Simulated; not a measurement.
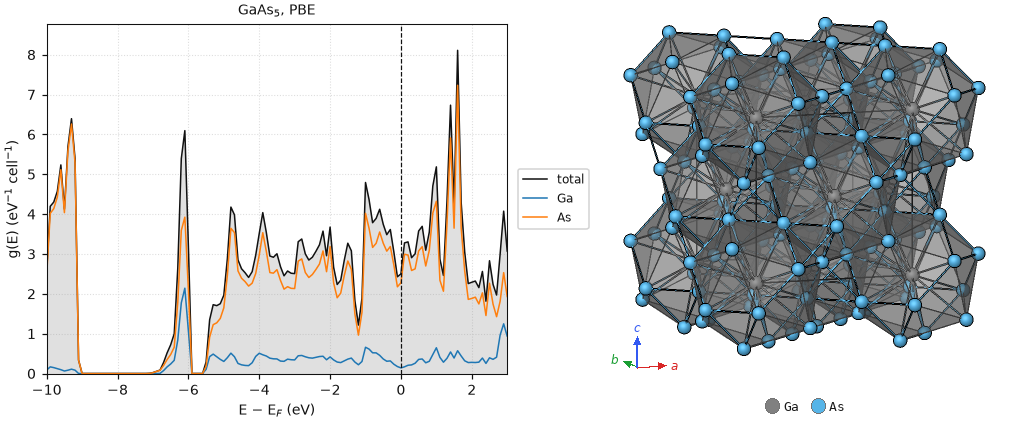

Density of states, beside the structure. Energies are counted from the Fermi level. The partial curves are projected on Löwdin-orthogonalised atomic shells.

Structure: GaAs₅, space group F-43m (No. 216), 6 atoms in the cell; a = 5.60 Å, b = 5.60 Å, c = 5.60 Å, α = 60.00°, β = 60.00°, γ = 60.00°.

Computed with an electronic-structure code: DFT PBE, scalar-relativistic, plane waves, PAW, no spin polarisation, 8×8×8 k mesh, 420 eV cutoff, Gaussian smearing of 0.1 eV.

Question: Metal or insulator, and how many states lie at the Fermi level?

Answer: It is a metal. The density of states at the Fermi level is about 2.9 per eV and cell (mean within 0.25 eV), or 0.49 per atom.

Question: Which states dominate at the Fermi level?

Answer: By projected weight, the states within 0.3 eV of the Fermi level are As almost alone.

The structure is an invented one, so it need not be a known or stable phase.

The PBE single point behind this (6 atoms in its input) needed 1.9 min (wall time) on one thread of Intel Xeon Platinum 8259CL (Skylake/Cascade Lake), with a peak memory of 0.68 GiB. The host was shared with other jobs. The program was a development build.
